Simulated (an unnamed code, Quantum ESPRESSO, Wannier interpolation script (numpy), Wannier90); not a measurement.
# Spin Hall response of ZnAg

How well does ZnAg turn a charge current into a spin current?

Main program and level: unnamed code; PBE, plane waves, spinors with spin–orbit coupling; Wannier interpolation.

### 1. The starting structure

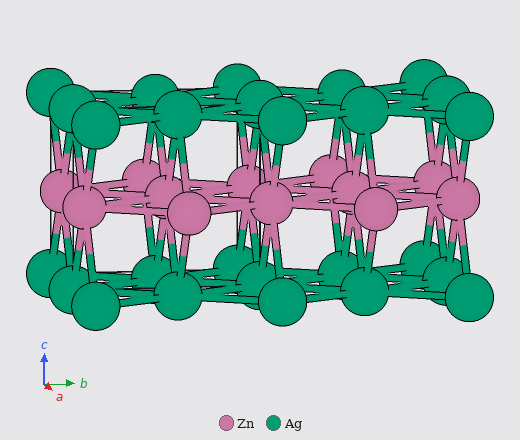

Start, viewed slightly off an axis; zinc pink, silver teal. 2×2×1 cells are drawn. This picture shows the conventional cell, with its axes. Some periodic images of atoms are drawn too.

The cell is taken from the Materials Project. The cell comes from a database of computed structures and need not be a phase that has been made.

### 2. Self-consistent run

A spin Hall current needs spin–orbit coupling here, so the states are spinors from the start. The run fixes the density and the energy scale for the windows of the Wannier step. A path through the zone is solved too, as a test for the model.

The input, input.yaml:

```yaml
crystal:
  lattice:
    - [1.55083222, -2.29968166, 0.0]
    - [1.55083222, 2.29968166, 0.0]
    - [0.0, 0.0, 4.42916164]
  atoms:
    - { symbol: Zn, position: [0.5, 0.5, 0.5] }
    - { symbol: Ag, position: [0.0, 0.0, 0.0] }
kpoints:
  mp_grid: { grid: [8, 8, 5] }
  band_path:
    path:
      - [0.0, 0.0, 0.0]
      - [-0.5, 0.5, 0.0]
      - [-0.3636931229, 0.6363068771, 0.0]
      - [0.3636931229, 0.3636931229, 0.0]
      - [0.0, 0.0, 0.0]
      - [0.0, 0.0, 0.5]
    npoints: 15
scf:
  occupations: { method: fermi_dirac, width: 0.05 }
  n_extra_bands: 15
  max_iter: 120
  lower_state_search: "off"
hamiltonian:
  xc: pbe
  pseudopotentials: { kind: paw_fr, paw: { folder: soft_1 } }
magnetization:
  noncollinear: true
  spin_orbit: true
output:
  write_bands: true
  eigenvalues: true
checkpoint:
  write: ck
```

Command:

```sh
$ dft run input.yaml --threads 4 --pin off --max-ram 9216MiB --backend cpu --events-out ev --progress --plain --runs-dir out
```

Numbers of over 12 decimals in the logs are rounded to 6 here.

Log:

```text
scf.n_extra_bands = 15 over 31 filled bands (N_el = 31.0): the run solves 46 bands
Engine: dft, x86_64-unknown-linux-gnu
Pseudopotentials: kind: paw_fr
Pseudopotential: Zn, paw, valence charge 12, recommended cutoff 420 eV (normal), soft_1/Zn.paw
Pseudopotential: Ag, paw, valence charge 19, recommended cutoff 420 eV (normal), soft_1/Ag.paw
Functional definition: PBE
  parameter kappa = 0.804
  parameter beta = 0.066725
  exchange = pbe_x(kappa = kappa, mu = beta*pi^2/3)
  correlation = pbe_c(beta = beta)
non-collinear run that drives no moment, with spin-orbit: no starting moment large enough to seed its density (crystal.atoms[].spin), no starting occupations that ask for one, no magnetisation constraint and no magnetic field, so the semilocal B_xc is pinned to zero
Crystal: 2 atoms, lattice volume = 31.593 Å³
Basis set: ecut = 420 eV, 617 PW (Γ)
Bands: 46, of which v1, the nominal top of the filled ones, is band 31 counted from 1 (30 counted from 0)
Symmetry: 8 space group operations + 8 with time reversal
Magnetic group: BNS 65.482 (UNI 580), of the structure as read, at distance tolerance 3.2e-5 Å
k-points: 63 of 320
Projection manifold: j_resolved (fully-relativistic pseudo-atomic orbitals)
Non-local potential: Zn, projectors of the file, resolved by j, l = 0: 2, l = 1: 4, l = 2: 6, l = 3: 2
Non-local potential: Ag, projectors of the file, resolved by j, l = 0: 3, l = 1: 4, l = 2: 4, l = 3: 2
PAW form: soft (Blöchl's): semilocal exchange-correlation on the pseudo side does not see the compensation charge
PAW one-centre angular grid: Zn, 590 points (default); XC on 64 Gauss nodes
PAW one-centre angular grid: Ag, 590 points (default); XC on 96 Gauss nodes
Initial density: superposition of atomic densities (chi_scale 0.1, normalization cell, long waves kept (reshape's long-wave potential 0.00 eV rms))
Initial wavefunctions: pseudopotential atomic-orbital guess
Functional: x = pbe(κ = 0.804, μ = 0.219515), c = pbe(β = 0.066725)
SCF iter   1: F=—  HF=-10912.863196 eV  |F-HF|=—  |Δ(HF+E_count)|=         —  Δρ=9.36e-2  dr2=3.48e0  dr2_m=0.00e0 (ungated)  ethr=3.10e-3  |M|=0.00e0 ∫|m|=0.00e0 μB  |m|>n=0.0e0 m-floor=0.0e0 τ_xc=0.0e0  β_m=0.30  ⟨swp⟩=7.4  Hψ=7473  notcnv=0  defer=132
preconditioner: auto → none  [metal: Δε(μ)=0.107 eV  Ē_g=15.518 eV  σ=0.050 eV  W_gap=0.43  n_scr=6 (ndim 8)  ℏωp=31.7 eV  f_vac=0.000  D(μ)=0.59/eV (n_scr^D=2)  sad-step TF]
SCF iter   2: F=—  HF=-10912.318831 eV  |F-HF|=—  |Δ(HF+E_count)|=   5.44e-1  Δρ=4.72e-2  dr2=1.01e0  dr2_m=0.00e0 (ungated)  ethr=3.10e-3  |M|=0.00e0 ∫|m|=0.00e0 μB  |m|>n=0.0e0 m-floor=0.0e0 τ_xc=0.0e0  β_m=0.45  ⟨swp⟩=2.3  Hψ=2357  notcnv=0  defer=506
SCF iter   3: F=—  HF=-10912.084371 eV  |F-HF|=—  |Δ(HF+E_count)|=   2.34e-1  Δρ=1.27e-2  dr2=2.37e-2  dr2_m=0.00e0 (ungated)  ethr=3.10e-3  |M|=0.00e0 ∫|m|=0.00e0 μB  |m|>n=0.0e0 m-floor=0.0e0 τ_xc=0.0e0  β_m=0.57  ⟨swp⟩=2.1  Hψ=1865  notcnv=0  defer=506
SCF iter   4: F=—  HF=-10912.089191 eV  |F-HF|=—  |Δ(HF+E_count)|=   4.82e-3  Δρ=7.46e-3  dr2=1.17e-2  dr2_m=0.00e0 (ungated)  ethr=7.64e-5  |M|=0.00e0 ∫|m|=0.00e0 μB  |m|>n=0.0e0 m-floor=0.0e0 τ_xc=0.0e0  β_m=0.50  ⟨swp⟩=2.0  Hψ=2808  notcnv=0  defer=522
SCF iter   5: F=—  HF=-10912.086067 eV  |F-HF|=—  |Δ(HF+E_count)|=   3.12e-3  Δρ=1.64e-3  dr2=3.04e-4  dr2_m=0.00e0 (ungated)  ethr=3.78e-5  |M|=0.00e0 ∫|m|=0.00e0 μB  |m|>n=0.0e0 m-floor=0.0e0 τ_xc=0.0e0  β_m=0.50  ⟨swp⟩=2.0  Hψ=2129  notcnv=0  defer=522
SCF iter   6: F=—  HF=-10912.086276 eV  |F-HF|=—  |Δ(HF+E_count)|=   2.08e-4  Δρ=4.49e-4  dr2=4.12e-5  dr2_m=0.00e0 (ungated)  ethr=9.81e-7  |M|=0.00e0 ∫|m|=0.00e0 μB  |m|>n=0.0e0 m-floor=0.0e0 τ_xc=0.0e0  β_m=0.66  ⟨swp⟩=2.1  Hψ=2127  notcnv=0  defer=522
SCF iter   7: F=—  HF=-10912.086305 eV  |F-HF|=—  |Δ(HF+E_count)|=   2.92e-5  Δρ=6.01e-5  dr2=1.14e-6  dr2_m=0.00e0 (ungated)  ethr=1.33e-7  |M|=0.00e0 ∫|m|=0.00e0 μB  |m|>n=0.0e0 m-floor=0.0e0 τ_xc=0.0e0  β_m=0.78  ⟨swp⟩=2.4  Hψ=2151  notcnv=0  defer=522
SCF iter   8: F=—  HF=-10912.086305 eV  |F-HF|=—  |Δ(HF+E_count)|=   1.90e-7  Δρ=1.80e-5  dr2=1.13e-7  dr2_m=0.00e0 (ungated)  ethr=3.23e-10  |M|=0.00e0 ∫|m|=0.00e0 μB  |m|>n=0.0e0 m-floor=0.0e0 τ_xc=0.0e0  β_m=0.79  ⟨swp⟩=9.6  Hψ=6355  notcnv=0
SCF iter   9: F=-10912.086305 eV  HF=-10912.086305 eV  |F-HF|=5.71e-9  |Δ(HF+E_count)|=   1.85e-8  Δρ=4.11e-6  dr2=6.45e-9  dr2_m=0.00e0 (ungated)  ethr=3.23e-10  |M|=0.00e0 ∫|m|=0.00e0 μB  |m|>n=0.0e0 m-floor=0.0e0 τ_xc=0.0e0  ⟨swp⟩=2.0  Hψ=2674  notcnv=0
SCF 1 converged in 9 iterations: F = -10912.086305 eV  dr2 = 6.45e-9
  greatest PAW one-centre occupation: 1.001 electrons in one spin orbital (limit 2), on the Ag atom at site 1 (counted from 0), in its partial waves of l = 0
NSCF: frozen V_eff on 76 k-points
SCF converged after 9 iterations
Magnetization: |M| = 0.0000 μB,  M = (+0.0000, +0.0000, +0.0000) μB
Absolute magnetization: 0.0000 μB (∫|m|)
  site 0: m = (+0.0000, +0.0000, +0.0000) μB, |m| = 0.0000 μB  (R = 1.12 Å)
  site 1: m = (+0.0000, +0.0000, +0.0000) μB, |m| = 0.0000 μB  (R = 1.12 Å)
Free energy (F): -10912.086305 eV
Harris-Foulkes:  -10912.086305 eV  (|F-HF|=5.71e-9)
Internal energy: -10912.083726 eV  (E = F + TS)
E sigma→0 (E₀):  -10912.085015 eV
Entropy (-TS):   -0.002579 eV (-1.289 meV/atom)
Fermi energy:    15.048349 eV
--- Per-component energies (eV) ---
  E_band       = -197.205323
  E_kinetic    = 612.857187
  E_local      = -3944.149479  (includes V_loc(G=0)·N_el)
  E_nonlocal   = 850.129186
  E_hartree    = 1726.274309
  E_xc         = -237.484541
  E_vxc        = -252.428145  (∫ρ·V_xc dr)
  E_paw        = -5852.949440  (= ΣΔE_a)
  E_vpaw       = -916.165649  (= ΣTr[D̂ρ^β])
  E_aug_tail   = 0.000106  (compensation charges beyond the density's cutoff)
  E_ewald      = -4066.761055
  E_smearing   = -0.002579  (= −TS)
  E_closure    = 0.000000  (closes the sum)
  Σ components = -10912.086305   (vs F -10912.086305, Δ=0.00e0)
--- Band table (eV; the first three rows and the last of 63) ---
  k-point 0: bands = [... 27 lower, 10.7098, 10.9887, 10.9887, 13.3856, 13.3856, 16.8546, 16.8546, 27.2929, ... 11 higher]
  k-point 1: bands = [... 27 lower, 10.6277, 10.9575, 10.9575, 11.6740, 11.6740, 19.1944, 19.1944, 27.8067, ... 11 higher]
  k-point 2: bands = [... 27 lower, 10.3567, 10.5819, 10.5819, 10.9273, 10.9273, 23.0633, 23.0633, 27.6159, ... 11 higher]
  k-point 62: bands = [... 27 lower, 11.7394, 15.1422, 15.1422, 15.1957, 15.1957, 17.2496, 17.2496, 18.5700, ... 11 higher]
```

It took 18 s on 4 threads of Intel Xeon Platinum 8488C (Sapphire Rapids), shared host; peak memory 0.65 GiB.

In the SCF lines HF is the Harris–Foulkes energy and dr2 the Hartree energy of the density residual, in eV; the loop may stop once dr2 is under the threshold and the program's other checks hold. Hψ counts applications of the Hamiltonian.

This step gave:

```
Fermi energy : 15.05 eV
```

The run, held to time reversal, converged; its Fermi energy lies at 15.05 eV on this program's zero.

### 3. The Wannier set

Hall sums need up to millions of k-points, far too many to solve directly. Wannier functions carry the Hamiltonian from a coarse mesh to any point. States in the frozen window are kept exactly on the mesh, and the wide outer window gives the s and p orbitals states to project on.

Trial orbitals: Zn 4s, Zn 4p, Zn 3d, Ag 5s, Ag 5p and Ag 4d (36 spinor functions). The windows are counted from the Fermi energy of the run before: outer to 39.5 eV above it, frozen to 3.0 eV.

input.yaml, the sections that differ from step 2:

```yaml
kpoints:
  mp_grid: { grid: [8, 8, 5] }
checkpoint:
  read: ck
output:
  wannier:
    kmesh: [5, 5, 3]
    projections:
      - { species: Zn, l: s, shell: 4 }
      - { species: Zn, l: p, shell: 4 }
      - { species: Zn, l: d, shell: 3 }
      - { species: Ag, l: s, shell: 5 }
      - { species: Ag, l: p, shell: 5 }
      - { species: Ag, l: d, shell: 4 }
    seedname: w
    disentanglement:
      window: [5.24, 54.57]
      frozen_window: [5.24, 18.05]
      conv_tol: 1.0e-07
      mix: 1.0
    minimise: true
    stability_check: false
    conv_tol: 1.0e-05
    max_iter: 1500
    write_tb: true
# crystal, scf, hamiltonian, magnetization: as in step 2
```

Log:

```text
Zn: the file doesn't list 4p, so it is added from the neutral free atom; the dataset's partial waves leave at most 2.3e-4 of an orbital's norm unspanned inside its sphere
Ag: the file doesn't list 5p, so it is added from the neutral free atom; the dataset's partial waves leave at most 1.5e-3 of an orbital's norm unspanned inside its sphere
[...]
Crystal: 2 atoms, lattice volume = 31.593 Å³
Basis set: ecut = 420 eV, 617 PW (Γ)
Bands: 46, of which v1, the nominal top of the filled ones, is band 31 counted from 1 (30 counted from 0)
Symmetry: 8 space group operations + 8 with time reversal
[...]
k-points: 63 of 320
Projection manifold: j_resolved (fully-relativistic pseudo-atomic orbitals)
[...]
Stability of the state it starts from, as read at its close in the noncollinear treatment: not read negative (Ritz values of 1 − χ₀K, real part plus size of imaginary part, from 0.94 to 1.1, by its mixing steps under the symmetry group of the SCF that read it)
[...]
iter 1 solved again at ethr=1.37e-6 eV; its pass at ethr=3.10e-3 eV (dr2=4.25e-4 eV) is discarded
SCF iter   1: F=—  HF=-10912.086308 eV  |F-HF|=—  |Δ(HF+E_count)|=         —  Δρ=5.53e-6  dr2=8.13e-9  dr2_m=0.00e0 (ungated)  ethr=1.37e-6  |M|=0.00e0 ∫|m|=0.00e0 μB  |m|>n=0.0e0 m-floor=0.0e0 τ_xc=0.0e0  β_m=0.30  ⟨swp⟩=3.1  Hψ=10784  notcnv=0
eigensolver tolerance schedule: the retry pair's looser diagonalisation over-reported the residual by 52217.41 of it (diagonalisation noise at an unbounded share of the residual, at the tolerance the schedule requests for it); recorded, not acted on — ethr = c·dr2/N_el stays at c = 1.0e-1
[...]
SCF iter   2: F=—  HF=-10912.086305 eV  |F-HF|=—  |Δ(HF+E_count)|=   2.77e-6  Δρ=2.39e-6  dr2=1.00e-9  dr2_m=0.00e0 (ungated)  ethr=2.62e-11  |M|=0.00e0 ∫|m|=0.00e0 μB  |m|>n=0.0e0 m-floor=0.0e0 τ_xc=0.0e0  β_m=0.27  ⟨swp⟩=6.6  Hψ=5502  notcnv=0
SCF iter   3: F=-10912.086305 eV  HF=-10912.086305 eV  |F-HF|=5.64e-11  |Δ(HF+E_count)|=  3.73e-10  Δρ=6.50e-7  dr2=9.53e-11  dr2_m=0.00e0 (ungated)  ethr=3.24e-12  |M|=0.00e0 ∫|m|=0.00e0 μB  |m|>n=0.0e0 m-floor=0.0e0 τ_xc=0.0e0  ⟨swp⟩=1.1  Hψ=3612  notcnv=0
SCF 1 converged in 3 iterations: F = -10912.086305 eV  dr2 = 9.53e-11
[...]
NSCF: frozen V_eff on 21 k-points
WARN: eigensolver did not converge (k=14): 4 band(s) unlocked after 20 sweeps at ethr=1.21e-12 eV (storage-precision floor; scheduled 1.00e-12 eV) (lowest unlocked band 42, counted from 0; max residual 3.35e-5 eV among the unlocked bands, 3.35e-5 eV over every band; other slots of this pass that fall short are told together in one closing line; warning suppressed until the next SCF loop or pass starts)
the Wannier pass solved 21 of the 75 points of its mesh, and has the states at the others by symmetry: states obtained by the crystal's operations at points that were solved too leave a residual of 4.63e-13 eV (read by the count's bands and the next), within 1.11e-5 eV
[...]
SCF converged after 3 iterations
Magnetization: |M| = 0.0000 μB,  M = (+0.0000, +0.0000, +0.0000) μB
Absolute magnetization: 0.0000 μB (∫|m|)
  site 0: m = (+0.0000, +0.0000, +0.0000) μB, |m| = 0.0000 μB  (R = 1.12 Å)
  site 1: m = (+0.0000, +0.0000, +0.0000) μB, |m| = 0.0000 μB  (R = 1.12 Å)
Free energy (F): -10912.086305 eV
[...]
Internal energy: -10912.083726 eV  (E = F + TS)
E sigma→0 (E₀):  -10912.085015 eV
Entropy (-TS):   -0.002579 eV (-1.289 meV/atom)
Fermi energy:    15.048345 eV
[...]
--- Band table (eV; the first three rows and the last of 63) ---
  k-point 0: bands = [... 27 lower, 10.7098, 10.9887, 10.9887, 13.3856, 13.3856, 16.8546, 16.8546, 27.2929, ... 11 higher]
  k-point 1: bands = [... 27 lower, 10.6276, 10.9575, 10.9575, 11.6740, 11.6740, 19.1944, 19.1944, 27.8067, ... 11 higher]
  k-point 2: bands = [... 27 lower, 10.3566, 10.5819, 10.5819, 10.9272, 10.9272, 23.0633, 23.0633, 27.6159, ... 11 higher]
  k-point 62: bands = [... 27 lower, 11.7393, 15.1422, 15.1422, 15.1957, 15.1957, 17.2496, 17.2496, 18.5700, ... 11 higher]
Wannier search: line search 1 of at most 1500: gauge-dependent spread (as the search counts it) 15.4283457 Å², largest recent change 4.6e0 Å² against conv_tol 1.0e-5 Å², 0 stops escaped
```

The job ended after 23 s (4 threads; peak memory 0.8 GiB; 68 s of CPU time).

This step gave:

```yaml
gauge_invariant_spread: 21.35 Å²
total_spread: 34.97 Å²
line_searches_of_the_spread: 39
subspace_iterations: 44
```

The run warns that some states missed the solver's threshold; the test on the path below shows whether that reached the model.

### 4. Sums over the zone

Now the model is summed over the zone. Several meshes show the convergence; the finer ones use the symmetry of the state to skip equivalent points.

A script picks the subspace from the projections, lowers the spread by a short descent, and takes spin and orbital operators from the orthonormalised projections. Pairs of states closer than 0.02 eV are damped in the spin and orbital sums (the key broadening serves the optics alone). Meshes are rounded to multiples of the Wannier mesh, and the results are averaged over the point group, which imposes its zeros and equalities. The tops of the windows are set anew from the energies on the Wannier mesh. The key l_leaves_out drops the listed p shells from the orbital operator. 

The input, berry.in:

```
seed = w
model = projections
fermi_energy = 15.04835
temperature = 100
threads = 4
electrons = 23
meshes = 20 20 12  45 45 27  70 70 42
reduce_mesh = true
outer_window = 5.24 52.91
frozen_window = 5.24 18.05
subspace_iterations = 15
spread_steps = 150
start = atomic
l_leaves_out = 2 5  # p shells of the metals
broadening = 0.1
bands_file = bands.tsv
path = 0 0 0  -0.5 0.5 0  -0.36369312 0.63630688 0  0.36369312 0.36369312 0  0 0 0  0 0 0.5
check_window = 1.5
```

Command:

```sh
$ python berry.py berry.in
```

Log:

```text
Wannier interpolation of Berry-phase quantities

 bands 82, functions 36, k-points 75 (5 5 3), neighbours 8
 states in the outer window: 64 to 72; frozen: 22 to 26
 subspace: Omega_I = 21.6877 A^2 after 15 iterations; least singular value of the projections 8.57e-02; spread descent 39 steps; share on the trial orbitals 0.9887
 total spread 35.4260 A^2
   n      centre (A)                     spread (A^2)
   1    1.5508    0.0000    2.2146     1.4818
   2    1.5508    0.0000    2.2146     1.4818
   3    1.5508    0.0000    2.2146     1.4747
   4    1.5508    0.0000    2.2146     1.4747
   5    1.5508    0.0000    2.2146     1.5342
   6    1.5508    0.0000    2.2146     1.5342
[...]
sums are averaged over 16 operations of the point group (8 with time reversal)
 Fermi level of the model for 23 electrons at 100 K: 14.7958 eV (-253 meV from the typed one)

 bands on the path within 1.5 eV of the Fermi level: miss against the run's own, r.m.s. 71.0 meV, largest 205 meV (272 levels)
 model ready after 18 s

 anomalous Hall conductivity at the Fermi level (S/cm)
   mesh            T = 0: yz          zx          xy    |  T: yz          zx          xy       seconds   points summed
   20   20   12          0.0         0.0         0.0  |         0.0         0.0         0.0       6.7      4800
   45   45   27          0.0         0.0         0.0  |         0.0         0.0         0.0      12.8      9375
   70   70   42          0.0         0.0         0.0  |         0.0         0.0         0.0      42.2     34200
 mesh 20 20 12: spin Hall z:xy x:yz y:zx      33.8      31.4      34.3; orbital     170.0      39.6     533.3; Nernst   0.000   0.000   0.000
 mesh 45 45 27: spin Hall z:xy x:yz y:zx      34.4      29.1      34.0; orbital     167.6      35.0     521.0; Nernst   0.000   0.000   0.000
 mesh 70 70 42: spin Hall z:xy x:yz y:zx      35.8      30.3      34.6; orbital     166.7      32.2     510.1; Nernst   0.000   0.000   0.000
 largest part removed by the averaging on the shifted mesh 20 20 12 (noise of model and mesh): ahc 0, shc 8, ohc 94

 at the Fermi level, T = 100 K: states below 23.001, density of states 0.500 /eV a cell
[...]
plasma energies xx yy zz (eV):    8.844    9.639    9.610
[...]
spin Hall conductivity ((hbar/e) S/cm); rows current, columns field
   x         0.0        0.0        0.0
             0.0        0.0       30.3
             0.0      -30.1        0.0
   y         0.0        0.0      -33.8
             0.0        0.0        0.0
            34.6        0.0        0.0
   z         0.0       35.8        0.0
           -34.9        0.0        0.0
             0.0        0.0        0.0
 orbital (atom-centred) Hall conductivity ((hbar/e) S/cm); rows current, columns field
   x         0.0        0.0        0.0
             0.0        0.0       32.2
             0.0     -434.0        0.0
   y         0.0        0.0      -82.1
             0.0        0.0        0.0
           510.1        0.0        0.0
   z         0.0      166.7        0.0
           -55.2        0.0        0.0
             0.0        0.0        0.0
[...]
done after 80 s
```

The job ended after 81 s (4 threads; peak memory 0.39 GiB).

The model misses the run's bands near the Fermi energy by more than 50 meV r.m.s. or 400 meV, so its sums are not taken as properties.

This step gave:

| Property | Result |
| --- | --- |
| least singular value of the projections | 0.08566 |
| miss along the path near the Fermi energy, r.m.s. | 0.07099 eV |
| miss along the path near the Fermi energy, largest | 0.2051 eV |

(Part 1 of 2 ends here.)

[Logs and program files are shortened in this print: banners, set-up blocks, solver, clock and traceback lines can be left out without a mark of their own.]

[Logs are printed without paths, hosts, clocks, repeated set-up lines and the standing remarks that a program may print on its own settings, such as how far it seeks lower states.]

[Hosts, paths, dates, database ids (printed as entryN), source tags and the programs' standing remarks are cut or masked in the printed files.]

[Where a cell is said to come from a database of computed structures, the database is the Materials Project.]

[Lattice constants of own cells that a recipe calls measured were typed without a cited source.]

[This study's Quantum ESPRESSO runs used version 7.5.]
